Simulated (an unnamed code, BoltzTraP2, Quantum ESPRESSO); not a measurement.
**Quantum ESPRESSO and the unnamed code on the carriers of LiHF2**

Aim: do two plane-wave programs agree on the gap, masses and deformation potentials of LiHF2?

Calculated with Quantum ESPRESSO 7.5 and the unnamed code; DFT PBEsol, scalar-relativistic, plane waves, PseudoDojo norm-conserving pseudopotentials.

## 1. Set-up

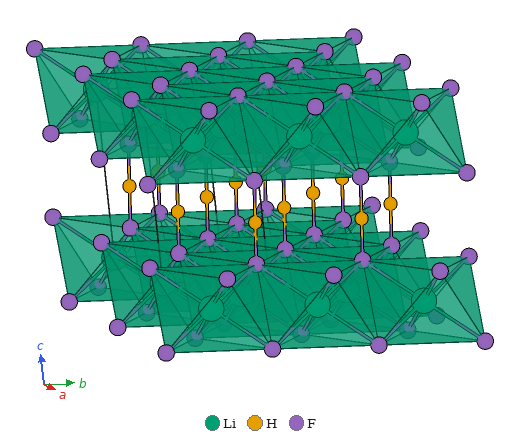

Start, viewed slightly off an axis; lithium teal, hydrogen orange, fluorine purple. 2×2×1 cells are drawn. This picture shows the conventional cell, with its axes. Some periodic images of atoms are drawn too.

## 2. Ground state, Quantum ESPRESSO

The self-consistent density of the unstrained cell, on which its band runs build.

scf.in reads:

```
&CONTROL
  calculation = 'scf'
  prefix      = 'x'
  outdir      = './tmp'
  pseudo_dir  = './pseudo'
  tprnfor     = .true.
  tstress     = .true.
/
&SYSTEM
  ibrav       = 0
  nat         = 4
  ntyp        = 3
  ecutwfc     = 84.0
  occupations = 'fixed'
  nbnd        = 11
/
&ELECTRONS
  conv_thr         = 1.0d-12
  mixing_beta      = 0.7
  electron_maxstep = 100
/
ATOMIC_SPECIES
 Li      6.9400  Li.upf
 H       1.0080  H.upf
 F      18.9984  F.upf
CELL_PARAMETERS angstrom
     2.559840629   -1.494982430   -0.192182899
     2.559840629    1.494982430   -0.192182899
    -2.854760962    0.000000000    4.580824283
ATOMIC_POSITIONS crystal
 Li     0.000000000   0.000000000   0.000000000
 H      0.000000000   0.000000000   0.500000000
 F      0.183426803   0.183426803   0.760029117
 F      0.816573197   0.816573197   0.239970883
K_POINTS automatic
 8 8 6 0 0 0
```

The run is started by

```bash
$ OMP_NUM_THREADS=1 mpirun -n 4 pw.x -nk 4 -in scf.in > scf.out
```

Log:

```text
Program PWSCF v.7.5

     This program is part of the open-source Quantum ESPRESSO suite
     for quantum simulation of materials; please cite
         "P. Giannozzi et al., J. Phys.:Condens. Matter 21 395502 (2009);
         "P. Giannozzi et al., J. Phys.:Condens. Matter 29 465901 (2017);
         "P. Giannozzi et al., J. Chem. Phys. 152 154105 (2020);
     in publications or presentations arising from this work. More details at

     Message from routine setup:
     using ibrav=0 with symmetry is DISCOURAGED, use correct ibrav instead

     G-vector sticks info
     --------------------
     sticks:   dense  smooth     PW     G-vecs:    dense   smooth      PW
     Sum         741     741    227                23503    23503    4091

     Using Slab Decomposition

     bravais-lattice index     =            0
     lattice parameter (alat)  =       5.6137  a.u.
     unit-cell volume          =     225.5325 (a.u.)^3
     number of atoms/cell      =            4
     number of atomic types    =            3
     number of electrons       =        18.00
     number of Kohn-Sham states=           11
     kinetic-energy cutoff     =      84.0000  Ry
     charge density cutoff     =     336.0000  Ry
     scf convergence threshold =      1.0E-12
     mixing beta               =       0.7000
     number of iterations used =            8  plain     mixing
     Exchange-correlation= PBESOL
                           (   1   4  10   8   0   0   0)

     celldm(1)=   5.613692  celldm(2)=   0.000000  celldm(3)=   0.000000
     celldm(4)=   0.000000  celldm(5)=   0.000000  celldm(6)=   0.000000

     crystal axes: (cart. coord. in units of alat)
               a(1) = (   0.861714  -0.503253  -0.064694 )
               a(2) = (   0.861714   0.503253  -0.064694 )
               a(3) = (  -0.960993   0.000000   1.542034 )

     reciprocal axes: (cart. coord. in units 2 pi/alat)
               b(1) = (  0.608719 -0.993536  0.379353 )
               b(2) = (  0.608719  0.993536  0.379353 )
               b(3) = (  0.051076  0.000000  0.680325 )

     PseudoPot. # 1 for Li read from file:
     ./pseudo/Li.upf
     Pseudo is Norm-conserving, Zval =  3.0
     Using radial grid of 1944 points,  4 beta functions with:
                l(1) =   0
                l(2) =   0
                l(3) =   1
                l(4) =   1

     PseudoPot. # 2 for H  read from file:
     ./pseudo/H.upf
     Pseudo is Norm-conserving, Zval =  1.0
     Using radial grid of 1180 points,  3 beta functions with:
                l(1) =   0
                l(2) =   0
                l(3) =   1

     PseudoPot. # 3 for F  read from file:
     ./pseudo/F.upf
     Pseudo is Norm-conserving + core correction, Zval =  7.0
     Using radial grid of  832 points,  5 beta functions with:
                l(1) =   0
                l(2) =   0
                l(3) =   1
                l(4) =   1
                l(5) =   2

     atomic species   valence    mass     pseudopotential
     Li                3.00     6.94000     Li( 1.00)
     H                 1.00     1.00800     H ( 1.00)
     F                 7.00    18.99840     F ( 1.00)

      4 Sym. Ops., with inversion, found

   Cartesian axes

     site n.     atom                  positions (alat units)
         1        Li     tau(   1) = (   0.0000000   0.0000000   0.0000000  )
         2        H      tau(   2) = (  -0.4804963   0.0000000   0.7710169  )
         3        F      tau(   3) = (  -0.4142594   0.0000000   1.1482573  )
         4        F      tau(   4) = (   1.1766950  -0.0000000   0.2643882  )

     number of k points=   114

     Number of k-points >= 100: set verbosity='high' to print them.

     Dense  grid:    23503 G-vectors     FFT dimensions: (  36,  36,  60)

     Initial potential from superposition of free atoms

     starting charge      17.9952, renormalised to      18.0000
     Starting wfcs are   11 randomized atomic wfcs

     per-process dynamical memory:    34.7 Mb

     Self-consistent Calculation

     iteration #  1     ecut=    84.00 Ry     beta= 0.70
     Davidson diagonalization with overlap
     ethr =  1.00E-02,  avg # of iterations =  5.4

     total energy              =    -113.95507092 Ry
     estimated scf accuracy    <       0.23909959 Ry

     iteration #  2     ecut=    84.00 Ry     beta= 0.70
     Davidson diagonalization with overlap
     ethr =  1.33E-03,  avg # of iterations =  2.4

     total energy              =    -114.02638709 Ry
     estimated scf accuracy    <       0.10802750 Ry

     iteration #  3     ecut=    84.00 Ry     beta= 0.70
     Davidson diagonalization with overlap
     ethr =  6.00E-04,  avg # of iterations =  2.0

     total energy              =    -114.04687931 Ry
     estimated scf accuracy    <       0.00108841 Ry

     iteration #  4     ecut=    84.00 Ry     beta= 0.70
     Davidson diagonalization with overlap
     ethr =  6.05E-06,  avg # of iterations =  4.3

     total energy              =    -114.04706009 Ry
     estimated scf accuracy    <       0.00022110 Ry

     iteration #  5     ecut=    84.00 Ry     beta= 0.70
     Davidson diagonalization with overlap
     ethr =  1.23E-06,  avg # of iterations =  2.1

     total energy              =    -114.04708005 Ry
     estimated scf accuracy    <       0.00001202 Ry

     iteration #  6     ecut=    84.00 Ry     beta= 0.70
     Davidson diagonalization with overlap
     ethr =  6.68E-08,  avg # of iterations =  2.9

     total energy              =    -114.04708465 Ry
     estimated scf accuracy    <       0.00000554 Ry

     iteration #  7     ecut=    84.00 Ry     beta= 0.70
     Davidson diagonalization with overlap
     ethr =  3.08E-08,  avg # of iterations =  2.0

     total energy              =    -114.04708541 Ry
     estimated scf accuracy    <       0.00000009 Ry

     iteration #  8     ecut=    84.00 Ry     beta= 0.70
     Davidson diagonalization with overlap
     ethr =  4.82E-10,  avg # of iterations =  2.0

     total energy              =    -114.04708545 Ry
     estimated scf accuracy    <          3.9E-09 Ry

     iteration #  9     ecut=    84.00 Ry     beta= 0.70
     Davidson diagonalization with overlap
     ethr =  2.17E-11,  avg # of iterations =  1.0

     total energy              =    -114.04708545 Ry
     estimated scf accuracy    <          5.7E-10 Ry

     iteration # 10     ecut=    84.00 Ry     beta= 0.70
     Davidson diagonalization with overlap
     ethr =  3.18E-12,  avg # of iterations =  2.0

     End of self-consistent calculation

     Number of k-points >= 100: set verbosity='high' to print the bands.

     highest occupied, lowest unoccupied level (ev):    -1.0795    7.1418

!    total energy              =    -114.04708545 Ry
     estimated scf accuracy    <          8.5E-13 Ry

     The total energy is the sum of the following terms:
     one-electron contribution =     -55.75504141 Ry
     hartree contribution      =      35.50865180 Ry
     xc contribution           =     -25.79356732 Ry
     ewald contribution        =     -68.00712851 Ry

     convergence has been achieved in  10 iterations

     Forces acting on atoms (cartesian axes, Ry/au):

     atom    1 type  1   force =     0.00000000    0.00000000    0.00000000
     atom    2 type  2   force =     0.00000000    0.00000000    0.00000000
     atom    3 type  3   force =     0.00001631   -0.00000000    0.00001494
     atom    4 type  3   force =    -0.00001631    0.00000000   -0.00001494

     Total force =     0.000031     Total SCF correction =     0.000004
     SCF correction compared to forces is large: reduce conv_thr to get better values

     Computing stress (Cartesian axis) and pressure

          total   stress  (Ry/bohr**3)                   (kbar)     P=        3.35
   0.00002536   0.00000000  -0.00002708            3.73        0.00       -3.98
  -0.00000000   0.00000582   0.00000000           -0.00        0.86        0.00
  -0.00002708  -0.00000000   0.00003720           -3.98       -0.00        5.47

     Writing all to output data dir ./tmp/x.save/ :
     XML data file, charge density, pseudopotentials, collected wavefunctions

   JOB DONE.
```

Elapsed: 15 s, on 4 MPI ranks of Arm Neoverse V2, shared host; peak memory 0.08 GiB.

Numbers from this step:

- free energy: -1551.6896 eV
- energy per atom: -387.9224 eV
- volume per atom: 8.355 Å³
- pressure: 0.3353 GPa
- gap on the ground-state mesh: 8.221 eV

At this level the gap is 8.22 eV on the k-mesh of the self-consistent run, which can miss the band edges.

## 3. Bands over the whole zone, Quantum ESPRESSO

Transport needs the bands over the whole zone. They are solved at fixed density on 12×12×6 points, with empty bands.

nscf.in, as its differences from scf.in of step 2:

```diff
@@ -1,3 +1,4 @@
 &CONTROL
-  calculation = 'scf'
+  verbosity = 'high'
+  calculation = 'nscf'
   prefix      = 'x'
@@ -5,6 +6,5 @@
   pseudo_dir  = './pseudo'
-  tprnfor     = .true.
-  tstress     = .true.
 /
 &SYSTEM
+  nbnd = 19
   ibrav       = 0
@@ -14,5 +14,6 @@
   occupations = 'fixed'
-  nbnd        = 11
 /
 &ELECTRONS
+  diago_full_acc = .true.
+  diago_thr_init = 1.0d-9
   conv_thr         = 1.0d-12
@@ -35,2 +36,2 @@
 K_POINTS automatic
- 8 8 6 0 0 0
+ 12 12 6 0 0 0
```

The run is started by

```bash
$ OMP_NUM_THREADS=1 mpirun -n 4 pw.x -nk 4 -in nscf.in > nscf.out
```

Log:

```text
[banner, memory and clock lines left out]
Program PWSCF v.7.5

     Atomic positions and unit cell read from directory:
     ./tmp/x.save/

     Message from routine setup:
     using ibrav=0 with symmetry is DISCOURAGED, use correct ibrav instead

     G-vector sticks info

     bravais-lattice index     =            0
     lattice parameter (alat)  =       5.6137  a.u.
     unit-cell volume          =     225.5325 (a.u.)^3
     number of atoms/cell      =            4
     number of atomic types    =            3
     number of electrons       =        18.00
     number of Kohn-Sham states=           19
     kinetic-energy cutoff     =      84.0000  Ry
     charge density cutoff     =     336.0000  Ry
     Exchange-correlation= PBESOL
                           (   1   4  10   8   0   0   0)

     celldm(1)=   5.613692  celldm(2)=   0.000000  celldm(3)=   0.000000
     celldm(4)=   0.000000  celldm(5)=   0.000000  celldm(6)=   0.000000

     crystal axes: (cart. coord. in units of alat)
               a(1) = (   0.861714  -0.503253  -0.064694 )
               a(2) = (   0.861714   0.503253  -0.064694 )
               a(3) = (  -0.960993   0.000000   1.542034 )

     reciprocal axes: (cart. coord. in units 2 pi/alat)
               b(1) = (  0.608719 -0.993536  0.379353 )
               b(2) = (  0.608719  0.993536  0.379353 )
               b(3) = (  0.051076  0.000000  0.680325 )

     PseudoPot. # 1 for Li read from file:
     ./pseudo/Li.upf
     Pseudo is Norm-conserving, Zval =  3.0
     Using radial grid of 1944 points,  4 beta functions with:
                l(1) =   0
                l(2) =   0
                l(3) =   1
                l(4) =   1

     PseudoPot. # 2 for H  read from file:
     ./pseudo/H.upf
     Pseudo is Norm-conserving, Zval =  1.0
     Using radial grid of 1180 points,  3 beta functions with:
                l(1) =   0
                l(2) =   0
                l(3) =   1

     PseudoPot. # 3 for F  read from file:
     ./pseudo/F.upf
     Pseudo is Norm-conserving + core correction, Zval =  7.0
     Using radial grid of  832 points,  5 beta functions with:
                l(1) =   0
                l(2) =   0
                l(3) =   1
                l(4) =   1
                l(5) =   2

     atomic species   valence    mass     pseudopotential
     Li                3.00     6.94000     Li( 1.00)
     H                 1.00     1.00800     H ( 1.00)
     F                 7.00    18.99840     F ( 1.00)

      4 Sym. Ops., with inversion, found

   Cartesian axes

     site n.     atom                  positions (alat units)
         1        Li     tau(   1) = (   0.0000000   0.0000000   0.0000000  )
         2        H      tau(   2) = (  -0.4804963   0.0000000   0.7710169  )
         3        F      tau(   3) = (  -0.4142594   0.0000000   1.1482573  )
         4        F      tau(   4) = (   1.1766950  -0.0000000   0.2643882  )

   Crystallographic axes

     site n.     atom                  positions (cryst. coord.)
         1        Li     tau(   1) = (  0.0000000  0.0000000  0.0000000  )
         2        H      tau(   2) = (  0.0000000  0.0000000  0.5000000  )
         3        F      tau(   3) = (  0.1834268  0.1834268  0.7600291  )
         4        F      tau(   4) = (  0.8165732  0.8165732  0.2399709  )

     number of k points=   242
                       cart. coord. in units 2pi/alat
        k(    1) = (   0.0000000   0.0000000   0.0000000), wk =   0.0023148
        k(    2) = (   0.0085127   0.0000000   0.1133875), wk =   0.0046296
        k(    3) = (   0.0170254   0.0000000   0.2267749), wk =   0.0046296
        k(    4) = (  -0.0255381   0.0000000  -0.3401624), wk =   0.0023148
        k(    5) = (   0.0507266   0.0827947   0.0316127), wk =   0.0092593
        k(    6) = (   0.0592393   0.0827947   0.1450002), wk =   0.0092593
        [...]

                       cryst. coord.
        k(    1) = (   0.0000000   0.0000000   0.0000000), wk =   0.0023148
        k(    2) = (  -0.0000000  -0.0000000   0.1666667), wk =   0.0046296
        k(    3) = (  -0.0000000  -0.0000000   0.3333333), wk =   0.0046296
        k(    4) = (   0.0000000   0.0000000  -0.5000000), wk =   0.0023148
        k(    5) = (   0.0000000   0.0833333   0.0000000), wk =   0.0092593
        k(    6) = (  -0.0000000   0.0833333   0.1666667), wk =   0.0092593
        [...]

     Dense  grid:    23503 G-vectors     FFT dimensions: (  36,  36,  60)

     Dynamical RAM for                 wfc:       0.85 MB

     Dynamical RAM for     wfc (w. buffer):       0.85 MB

     Dynamical RAM for           str. fact:       1.08 MB

     Dynamical RAM for           local pot:       0.00 MB

     Dynamical RAM for          nlocal pot:       1.74 MB

     Dynamical RAM for                qrad:       3.15 MB

     Dynamical RAM for          rho,v,vnew:       2.86 MB

     Dynamical RAM for           G-vectors:       1.52 MB

     Dynamical RAM for          h,s,v(r/c):       0.07 MB

     Dynamical RAM for          <psi|beta>:       0.01 MB

     Dynamical RAM for                 psi:       1.70 MB

     Dynamical RAM for                hpsi:       1.70 MB

     Dynamical RAM for      wfcinit/wfcrot:       1.71 MB

     The potential is recalculated from file :
     ./tmp/x.save/charge-density

     Starting wfcs are   11 randomized atomic wfcs +    8 random wfcs

     Band Structure Calculation
     Davidson diagonalization with overlap

     Computing kpt #:     1  of    61 on this pool

     Computing kpt #:     2  of    61 on this pool

     Computing kpt #:     3  of    61 on this pool

     Computing kpt #:     4  of    61 on this pool

     Computing kpt #:     5  of    61 on this pool

     Computing kpt #:     6  of    61 on this pool

     Computing kpt #:     7  of    61 on this pool

     Computing kpt #:     8  of    61 on this pool

     Computing kpt #:     9  of    61 on this pool

     Computing kpt #:    10  of    61 on this pool

     Computing kpt #:    11  of    61 on this pool

     Computing kpt #:    12  of    61 on this pool

     Computing kpt #:    13  of    61 on this pool

     Computing kpt #:    14  of    61 on this pool

     Computing kpt #:    15  of    61 on this pool

     Computing kpt #:    16  of    61 on this pool

[...]
Computing kpt #:    54  of    61 on this pool

     Computing kpt #:    55  of    61 on this pool

     Computing kpt #:    56  of    61 on this pool

     Computing kpt #:    57  of    61 on this pool

     Computing kpt #:    58  of    61 on this pool

     Computing kpt #:    59  of    61 on this pool

     Computing kpt #:    60  of    61 on this pool

     Computing kpt #:    61  of    61 on this pool

     ethr =  1.00E-09,  avg # of iterations = 20.4

     End of band structure calculation

          k = 0.0000 0.0000 0.0000 (  2931 PWs)   bands (ev):

   -40.9321 -21.9532 -20.4692  -6.7567  -1.4849  -1.4790  -1.3527  -1.2940
    -1.2913   7.1418  11.8753  15.9219  17.4977  18.7107  19.0022  22.4286
    22.8223  24.3114  26.4414

          k = 0.0085 0.0000 0.1134 (  2928 PWs)   bands (ev):

   -40.9320 -21.9023 -20.5437  -6.5384  -1.6898  -1.5612  -1.5470  -1.2149
    -1.2149   7.4031  11.5751  15.9086  18.0079  18.6206  18.8758  22.8589
    23.1160  24.6159  26.1198

          k = 0.0170 0.0000 0.2268 (  2931 PWs)   bands (ev):

   -40.9319 -21.7808 -20.7116  -6.0099  -2.4242  -1.6531  -1.6324  -1.1224
    -1.1174   7.8981  11.2202  15.3416  18.4764  18.6306  19.7833  23.5121
    23.8381  25.3283  25.4142

          k =-0.0255 0.0000-0.3402 (  2948 PWs)   bands (ev):

   -40.9318 -21.7041 -20.8112  -5.6602  -2.8678  -1.6882  -1.6650  -1.0862
    -1.0795   8.1233  11.1567  14.9529  18.4176  18.5422  21.4246  23.3827
    23.7267  24.3370  26.0700

     [... levels at further points cut ...]
          k =-0.6343 0.0000-0.7195 (  2946 PWs)   bands (ev):

   -40.9035 -21.6359 -20.3489  -6.1944  -3.4872  -2.5913  -1.8257  -1.7036
    -1.6426  10.6906  12.7659  15.3686  16.8802  16.9490  17.5436  18.4704
    20.3103  21.9773  29.4822

     highest occupied, lowest unoccupied level (ev):    -1.0795    7.1418

     XML data file, pseudopotentials, collected wavefunctions
```

Elapsed: 22 s, on 4 MPI ranks; peak memory 0.08 GiB; 86 s of CPU time.

Numbers from this step:

```
gap on the band mesh : 8.221 eV
```

(Continued in part 2 of 4.)

[Launcher and loader lines and one remark on files are left out of these logs.]

[Logs are printed without paths, hosts, clocks, repeated set-up lines and the standing remarks that a program may print on its own settings, such as how far it seeks lower states.]

[Hosts, paths, dates, database ids (printed as entryN), source tags and the programs' standing remarks are cut or masked in the printed files.]
